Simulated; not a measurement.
**CH₃Ga (singlet): one geometry, many settings**

What do other methods and options give for CH₃Ga (singlet) at this geometry, and how long do they take?

Program: an electronic-structure code, Gaussian basis. Level of theory: the settings change from run to run. These are calculated values, not measurements.

20 further runs of the same task are left out: 2 for a known fault of the program, 7 that didn't finish, 11 set aside as unsound or not needed. Runs told in other sessions of the task aren't counted.

## Step 1: What is computed

The geometry is a PBE0/def2-TZVP stationary point (not a proven minimum) of the parent state, kept for this charge and spin. No spin-orbit coupling is included. The filled d shell of Ga may be among the frozen orbitals whatever the setting's name suggests.

5 atoms, charge 0, spin multiplicity 1.

Atoms are counted from 1 here; the program's logs count them from 0.

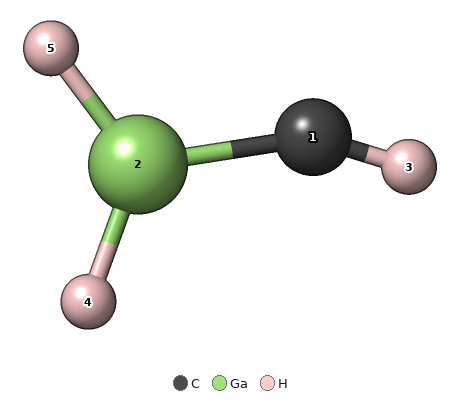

The structure; carbon dark grey, gallium green, hydrogen pink; atoms are numbered from 1 in the order of the file.

## Step 2: CCSDT(Q)/B on UHF/6-31G

in.yaml

```yaml
crystal:
  periodic: [false, false, false]
  atoms:
    - {symbol: C, position_ang: [0.000000, -0.088918, 1.623428]}
    - {symbol: Ga, position_ang: [0.000000, 0.009148, -0.287682]}
    - {symbol: H, position_ang: [0.000000, 0.334283, 2.622499]}
    - {symbol: H, position_ang: [0.000000, 1.420032, -0.970828]}
    - {symbol: H, position_ang: [0.000000, -1.327540, -1.096565]}
basis:
  gaussian: {orbitals: 6-31G, point_charges: [{charge: -0.50, position_ang: [3.419, -0.669, -0.675]}]}
magnetization: {spin_polarized: true, initial_magnetization: 0}
correlation: {method: ccsdt_q_b, electrons: outside_noble_gas}
scf: {lower_state_search: off}
```

Run with:

```bash
$ dft run in.yaml --threads 1 --pin off --events-out ev --progress --plain --max-ram 2393MiB
```

The log of the run, cut to the lines that bear on the results:

```text
Functional definition: HF
  name "HF"
  cite "Fock, Z. Phys. 61, 126 (1930) doi:10.1007/BF01340294"
  parent pbe
[...]
832 factors; integrals over basis functions are off by at most 2.2e-7 eV
[...]
mean field -53398.10163241 eV, -1962.3440404578 hartree, gradient 9.2e-7 eV, S^2 0.000000; 0 other end points of the search recorded, 0 dependent functions left out
15 core orbitals not correlated: weight in the atoms' cores, before any rotation towards them, 0.992 or more for the frozen orbitals, at most 0.005 for the correlated occupied ones
reference -53398.10163241 eV, -1962.3440404578 hartree; 5, 5 occupied and 24, 24 virtual orbitals, 832 factors
second order -2.79302864 eV of doubles, -0.00000000 eV of singles
cycle   1  -3.29254895 eV  change   -5.0e-1 eV  update   8.4e-2
[...]
cycle   6  -3.83067319 eV  change   -4.2e-7 eV  update   5.2e-7
perturbative correction -0.01245706 eV, -0.0004577886 hartree
Total energy: -53401.94476266 eV, -1962.4852728895 hartree
Checks for a lower state left out: stability, starts, cluster_reference, orbital_swaps, neighbouring_geometries, increment
```

Run time: 14 s. Hardware: 1 thread of Intel Xeon 6975P-C, shared host; peak memory 0.29 GiB.

From the report: ⟨S²⟩ of the determinant 0.000 (pure singlet: 0.00); correlation -3.8431 eV; T1 0.036; largest double amplitude 0.27.

## Step 3: BCCD on RHF/STO-3G

in.yaml

```yaml
crystal:
  periodic: [false, false, false]
  atoms:
    - {symbol: C, position_ang: [0.000000, -0.088918, 1.623428]}
    - {symbol: Ga, position_ang: [0.000000, 0.009148, -0.287682]}
    - {symbol: H, position_ang: [0.000000, 0.334283, 2.622499]}
    - {symbol: H, position_ang: [0.000000, 1.420032, -0.970828]}
    - {symbol: H, position_ang: [0.000000, -1.327540, -1.096565]}
basis:
  gaussian: {orbitals: STO-3G}
magnetization: {spin_polarized: false}
correlation: {method: bccd, electrons: outside_noble_gas, diis_vectors: 12}
```

Launched as before.

The log of the run, cut to the lines that bear on the results:

```text
Functional definition: HF
  name "HF"
  cite "Fock, Z. Phys. 61, 126 (1930) doi:10.1007/BF01340294"
  parent pbe
[...]
280 factors; integrals over basis functions are off by at most 5.2e-5 eV
[...]
mean field -52785.40670309 eV, -1939.8279171049 hartree, gradient 3.9e-6 eV, S^2 0.000000; 3 other end points of the search recorded, 0 dependent functions left out; unrestricted orbitals would lower it
[...]
determinant -52785.40670309 eV, -1939.8279171049 hartree, with singles and doubles -52788.33886406 eV, -1939.9356720331 hartree
determinant -52783.96833594 eV, -1939.7750580870 hartree, with singles and doubles -52786.16582124 eV, -1939.8558141824 hartree
unrestricted determinant -52790.83193038 eV, -1940.0272905304 hartree, S^2 1.8119
15 core orbitals not correlated, not the lowest: weight in the atoms' cores, before any rotation towards them, 0.865 or more for the frozen orbitals, at most 0.099 for the correlated occupied ones
reference -52785.40670309 eV, -1939.8279171049 hartree; 5, 5 occupied and 6, 6 virtual orbitals, 280 factors
second order -2.02467877 eV of doubles, -0.00000000 eV of singles
cycle   1  -2.93186807 eV  change    2.9e-4 eV  update   2.9e-2
[...]
cycle  12  -2.92849372 eV  change    6.9e-7 eV  update   2.9e-6
WARN: the method's energy lies above the unrestricted determinant's, so it is not that of the lowest state
Total energy: -52788.33519681 eV, -1939.9355372640 hartree
```

Run time: 1.4 s. Hardware: 1 thread of Intel Xeon 6975P-C, shared host.

From the report: correlation -2.9285 eV; largest double amplitude 0.17. The report marks this result as in doubt.

## Step 4: BCCD(T) on RHF/cc-pVDZ

in.yaml, as its differences from that of step 3:

```diff
@@ -9,4 +9,6 @@
 basis:
-  gaussian: {orbitals: STO-3G}
+  gaussian: {orbitals: cc-pVDZ}
 magnetization: {spin_polarized: false}
-correlation: {method: bccd, electrons: outside_noble_gas, diis_vectors: 12}
+correlation: {method: bccd_t, electrons: outside_noble_gas}
+accuracy: high
+output: {forces: true}
```

The command is unchanged.

The log of the run, cut to the lines that bear on the results:

```text
Functional definition: HF
  name "HF"
  cite "Fock, Z. Phys. 61, 126 (1930) doi:10.1007/BF01340294"
  parent pbe
[...]
1210 factors; integrals over basis functions are off by at most 4.6e-9 eV
[...]
mean field -53406.55158152 eV, -1962.6545703599 hartree, gradient 4.4e-8 eV, S^2 0.000000; 6 other end points of the search recorded, 0 dependent functions left out; unrestricted orbitals would lower it
[...]
determinant -53406.55158152 eV, -1962.6545703599 hartree, with singles and doubles -53412.29164646 eV, -1962.8655138559 hartree
determinant -53405.86610059 eV, -1962.6293794004 hartree, with singles and doubles -53411.47129995 eV, -1962.8353666775 hartree
unrestricted determinant -53407.73313815 eV, -1962.6979917654 hartree, S^2 1.0099
15 core orbitals not correlated: weight in the atoms' cores, before any rotation towards them, 0.997 or more for the frozen orbitals, at most 0.003 for the correlated occupied ones
reference -53406.55158152 eV, -1962.6545703599 hartree; 5, 5 occupied and 36, 36 virtual orbitals, 1210 factors
second order -4.64731611 eV of doubles, -0.00000000 eV of singles
cycle   1  -5.72878262 eV  change    1.1e-2 eV  update   8.6e-3
[...]
cycle  34  -5.73884300 eV  change   4.4e-10 eV  update   1.2e-9
perturbative correction -0.19994746 eV, -0.0073479335 hartree
[...]
Total energy: -53412.49037197 eV, -1962.8728168836 hartree
Atom 0 at     0.000000    -0.088918     1.623428 Å, force    -0.000000     1.240564    -1.316663 eV/Å
Atom 1 at     0.000000     0.009148    -0.287682 Å, force     0.000000    -0.820324     0.350614 eV/Å
Atom 2 at     0.000000     0.334283     2.622499 Å, force     0.000000    -0.498284     0.855908 eV/Å
Atom 3 at     0.000000     1.420032    -0.970828 Å, force    -0.000000     0.260406     0.229362 eV/Å
Atom 4 at     0.000000    -1.327540    -1.096565 Å, force     0.000000    -0.182363    -0.119223 eV/Å
Dipole moment:     0.000000     0.072339     0.181953 e Å
```

Run time: 6.5 s. Hardware: 1 thread of Intel Xeon 6975P-C, shared host; peak memory 0.26 GiB.

From the report: correlation -5.9388 eV; largest double amplitude 0.16.

## Step 5: CCSDT(Q)/B/STO-3G

in.yaml, as its differences from that of step 4:

```diff
@@ -9,6 +9,6 @@
 basis:
-  gaussian: {orbitals: cc-pVDZ}
-magnetization: {spin_polarized: false}
-correlation: {method: bccd_t, electrons: outside_noble_gas}
-accuracy: high
-output: {forces: true}
+  gaussian: {orbitals: STO-3G}
+magnetization: {spin_polarized: true, initial_magnetization: 0}
+hamiltonian: {xc: {name: B3LYP}}
+correlation: {method: ccsdt_q_b, electrons: all}
+scf: {lower_state_search: off}
```

Launched as before.

The log of the run, cut to the lines that bear on the results:

```text
Functional definition: B3LYP
  name "B3LYP"
  cite "Stephens, Devlin, Chabalowski & Frisch, J. Phys. Chem. 98, 11623 (1994) doi:10.1021/j100096a001"
  cite "Becke, Phys. Rev. A 38, 3098 (1988) doi:10.1103/PhysRevA.38.3098"
  cite "Lee, Yang & Parr, Phys. Rev. B 37, 785 (1988) doi:10.1103/PhysRevB.37.785"
  cite "Vosko, Wilk & Nusair, Can. J. Phys. 58, 1200 (1980) doi:10.1139/p80-159"
[...]
361 factors; integrals over basis functions are off by at most 3.6e-8 eV
[...]
mean field -52831.26909871 eV, -1941.5133290571 hartree, gradient 2.7e-6 eV, S^2 0.000000; 0 other end points of the search recorded, 0 dependent functions left out
reference -52783.25091293 eV, -1939.7486932776 hartree; 20, 20 occupied and 6, 6 virtual orbitals, 361 factors
second order -8.71603329 eV of doubles, -1.95574519 eV of singles
cycle   1  -5.41257064 eV  change     2.6e0 eV  update   3.9e-1
[...]
cycle  64  -10.66731017 eV  change    3.1e-6 eV  update   1.4e-6
perturbative correction -0.19135608 eV, -0.0070322064 hartree
WARN: these amplitudes may be one of several solutions (largest doubles amplitude 0.56, level shift 6.16 eV)
Total energy: -52794.10957919 eV, -1940.1477419024 hartree
Checks for a lower state left out: stability, starts, cluster_reference, orbital_swaps, neighbouring_geometries, increment
```

Wall time 41 s (1 thread of Intel Xeon 6975P-C, shared host); peak memory 1.5 GiB.

From the report: ⟨S²⟩ of the determinant 0.000 (pure singlet: 0.00); correlation -10.8587 eV; T1 0.062; largest double amplitude 0.56. The orbitals are Kohn-Sham ones, so correlation energy and T1 don't compare with those on Hartree-Fock orbitals. The report flags that the cluster equations may have other roots.

## Step 6: CCSDT(Q)/B/cc-pVDZ

in.yaml, as its differences from that of step 5:

```diff
@@ -9,6 +9,7 @@
 basis:
-  gaussian: {orbitals: STO-3G}
-magnetization: {spin_polarized: true, initial_magnetization: 0}
+  gaussian: {orbitals: cc-pVDZ}
+magnetization: {spin_polarized: false}
 hamiltonian: {xc: {name: B3LYP}}
-correlation: {method: ccsdt_q_b, electrons: all}
-scf: {lower_state_search: off}
+correlation: {method: ccsdt_q_b, electrons: outside_noble_gas}
+scf: {omitted_lower_state_checks: [cluster_reference]}
+output: {forces: true}
```

Launched as before.

The log of the run, cut to the lines that bear on the results:

```text
Functional definition: B3LYP
  name "B3LYP"
  cite "Stephens, Devlin, Chabalowski & Frisch, J. Phys. Chem. 98, 11623 (1994) doi:10.1021/j100096a001"
  cite "Becke, Phys. Rev. A 38, 3098 (1988) doi:10.1103/PhysRevA.38.3098"
  cite "Lee, Yang & Parr, Phys. Rev. B 37, 785 (1988) doi:10.1103/PhysRevB.37.785"
  cite "Vosko, Wilk & Nusair, Can. J. Phys. 58, 1200 (1980) doi:10.1139/p80-159"
[...]
1088 factors; integrals over basis functions are off by at most 1.8e-7 eV
[...]
mean field -53459.25374836 eV, -1964.5913392686 hartree, gradient 5.3e-6 eV, S^2 0.000000; 2 other end points of the search recorded, 0 dependent functions left out; unrestricted orbitals would lower it
15 core orbitals not correlated: weight in the atoms' cores, before any rotation towards them, 0.996 or more for the frozen orbitals, at most 0.002 for the correlated occupied ones
reference -53405.84304467 eV, -1962.6285321110 hartree; 5, 5 occupied and 36, 36 virtual orbitals, 1088 factors
second order -5.12094516 eV of doubles, -0.33241094 eV of singles
cycle   1  -5.84312993 eV  change   -3.9e-1 eV  update   9.8e-2
[...]
cycle  27  -6.48735121 eV  change    1.2e-7 eV  update   3.6e-7
perturbative correction -0.02553805 eV, -0.0009385062 hartree
[...]
Total energy: -53412.35593394 eV, -1962.8678763770 hartree
Atom 0 at     0.000000    -0.088918     1.623428 Å, force     0.000000     1.034222    -1.079204 eV/Å
Atom 1 at     0.000000     0.009148    -0.287682 Å, force     0.000000    -0.718200     0.233283 eV/Å
Atom 2 at     0.000000     0.334283     2.622499 Å, force    -0.000000    -0.398411     0.816222 eV/Å
Atom 3 at     0.000000     1.420032    -0.970828 Å, force    -0.000000     0.286932     0.165593 eV/Å
Atom 4 at     0.000000    -1.327540    -1.096565 Å, force    -0.000000    -0.204542    -0.135894 eV/Å
Dipole moment:     0.000000     0.075240     0.170413 e Å
Checks for a lower state left out: cluster_reference
```

It took 76 s on 1 thread of Intel Xeon 6975P-C, shared host; peak memory 1.2 GiB.

From the report: correlation -6.5129 eV; T1 0.021; largest double amplitude 0.31. The orbitals are Kohn-Sham ones, so correlation energy and T1 don't compare with those on Hartree-Fock orbitals.

## Step 7: The runs in one table

 † marks a result that the program doubts.

| level | correlated | functions | energy (eV) | time |
| --- | --- | --- | --- | --- |
| CCSDT(Q)/B on UHF/6-31G (beside a point charge) | outside noble gas | 44 | -53401.9448 | 14 s |
| BCCD on RHF/STO-3G † | outside noble gas | 26 | -52788.3352 | 1.4 s |
| BCCD(T) on RHF/cc-pVDZ | outside noble gas | 56 | -53412.4904 | 6.5 s |
| CCSDT(Q)/B/STO-3G (on B3LYP orbitals) † | all | 26 | -52794.1096 | 41 s |
| CCSDT(Q)/B/cc-pVDZ (on B3LYP orbitals) | outside noble gas | 56 | -53412.3559 | 76 s |

## Step 8: What came out

| quantity | value |
| --- | --- |
| runs | 5 |
| quickest | BCCD on RHF/STO-3G †, 1.4 s |
| slowest | CCSDT(Q)/B/cc-pVDZ (on B3LYP orbitals), 76 s |

Total energies in different bases, with other cores or another treatment of relativity can't be set against each other. «valence» and «outside noble gas» are the program's key words; the logs give how many orbitals each freezes, and for Ga to Kr the 3d shell needn't follow the word's plain sense. CCSDT(Q)/B/cc-pVDZ (on B3LYP orbitals) took 56 times as long as BCCD on RHF/STO-3G †; the jobs differ in more than the method.
